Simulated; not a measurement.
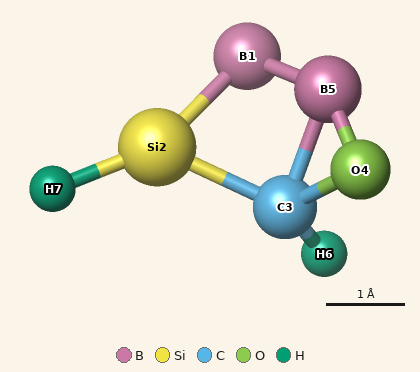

Fig. 1: The structure (ball-and-stick view, seen on its broad side; atoms are numbered from 1 in the order of the input).

## CH2B2OSi: single-point calculation

CH2B2OSi, computed with RKS wB97M-V/def2-TZVPP.

The geometry comes from this level: PBE0-D4/def2-TZVP.

### The input
```yaml
crystal:
  periodic: [false, false, false]
  atoms:
    - {symbol: B, position_ang: [-0.448309, -1.247280, -0.733334]}
    - {symbol: Si, position_ang: [-0.689099, -1.241620, 1.089161]}
    - {symbol: C, position_ang: [0.727079, -0.145012, 0.696499]}
    - {symbol: O, position_ang: [0.386320, 1.203120, 0.143097]}
    - {symbol: B, position_ang: [-0.160039, 0.273458, -0.638829]}
    - {symbol: H, position_ang: [1.788436, -0.330516, 0.586633]}
    - {symbol: H, position_ang: [-1.187657, -1.824258, 2.361825]}
basis:
  gaussian: {orbitals: def2-TZVPP}
hamiltonian: {xc: {name: wB97M-V}}
```

Launch command:
```bash
dft run in.yaml --threads 2 --pin off --events-out ev --progress --plain --max-ram 4352MiB
```

### What the program printed
```
Functional definition: wB97M-V
  name "wB97M-V"
  cite "Mardirossian & Head-Gordon, J. Chem. Phys. 144, 214110 (2016) doi:10.1063/1.4952647"
  cite "Becke, J. Chem. Phys. 107, 8554 (1997) doi:10.1063/1.475007"
  cite "Vydrov & Van Voorhis, J. Chem. Phys. 133, 244103 (2010) doi:10.1063/1.3521275"
  # Of w^i u^j: cxij and so on, Table III.
  parameter omega = 0.3/bohr
  parameter cx = 0.15
  parameter cx01 = 1.007
  parameter cx10 = 0.259
  parameter css00 = 0.443
  parameter css04 = -1.437
  parameter css10 = -4.535
  parameter css20 = -3.390
  parameter css43 = 4.278
  parameter cos00 = 1.000
  parameter cos10 = 1.358
  parameter cos20 = 2.924
  parameter cos21 = -8.812
  parameter cos60 = -1.390
  parameter cos61 = 9.142
  parameter b = 6.0
  parameter c = 0.01
  gx(w, u) = 1 - cx + cx01*u + cx10*w
  gss(w, u) = css00 + css04*u^4 + css10*w + css20*w^2 + css43*w^4*u^3
  gos(w, u) = cos00 + cos10*w + (cos20 + cos21*u)*w^2 + (cos60 + cos61*u)*w^6
  exchange = spin_sum(e_x_unif_sr(omega)*gx(b97_w, b97_u_x)) + cx*exact_x_sr(omega) + exact_x_lr(omega)
  correlation = spin_sum(e_c_pw_mod_same_spin*gss(b97_w, b97_u_same))
      + integral(e_c_pw_mod_opposite_spin*gos(b97_w_opposite, b97_u_opposite)) + vv10(b, c)
1078 factors; their error is unknown
252 factors; integrals over basis functions are off by at most 1.0e-5 eV
mean field evaluation 1: about -12336.5328 eV, gradient 4.6e1 eV
mean field evaluation 2: about -12335.9365 eV, gradient 5.3e1 eV
mean field evaluation 4: about -12341.6282 eV, gradient 3.7e0 eV
mean field evaluation 8: about -12341.6718 eV, gradient 1.0e-1 eV
mean field evaluation 16: about -12341.6749 eV, gradient 5.4e-4 eV
mean field -12341.67488576 eV, -453.5481865641 hartree, gradient 3.1e-5 eV, S^2 0.000000; 0 other end points of the search recorded, 0 dependent functions left out
reference -12341.67493258 eV, -453.5481882848 hartree; 20, 20 occupied and 174, 174 virtual orbitals, 1078 factors
Total energy: -12341.67493258 eV, -453.5481882848 hartree
```

### Summary

```csv
quantity,value
outcome,converged
total energy,−12341.6749 eV
SCF solution under orbital rotations,stable
hardware,"2 threads of AMD EPYC, 15 GiB of memory available, shared host"
wall time,8 s (CPU time 15 s)
peak memory,0.44 GiB
```
